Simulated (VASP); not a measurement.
# Density of states of EuO, spin by spin

EuO, cubic, space group Fm3̄m (No. 225); a = 5.120 Å. An r²SCAN+U+rVV10 calculation with U = 7 eV on Eu f in VASP (11 × 11 × 11 k-points). The cell was relaxed with r²SCAN+U+rVV10. Zero is the top of the valence band. The minority spin is drawn downwards.

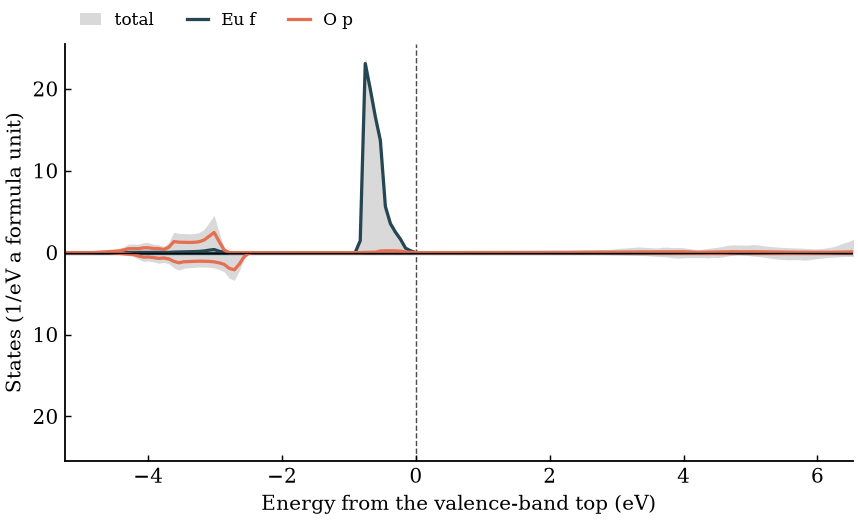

The majority spin holds 7.00 more electrons a formula unit than the minority spin, so the spin moment is 7.00 μB. There is a gap of 0.52 eV between the highest filled and the lowest empty state of either spin. Just above the gap the states are so sparse that the curve seems empty up to about 1.4 eV. Gaps from r²SCAN+U hang on the choice of U and are often still too small. Of the few simple magnetic orders tried, parallel moments have the lowest energy. The curves by orbital count only what lies inside spheres round the atoms.

Measured cost: 2.8 min on 4 MPI ranks of Intel Xeon 6975P-C (Granite Rapids), shared host (VASP, SCF and DOS, r2SCAN+U+rVV10, spin-polarised, EuO, 2 atoms, k-mesh 11×11×11, cutoff 520 eV).
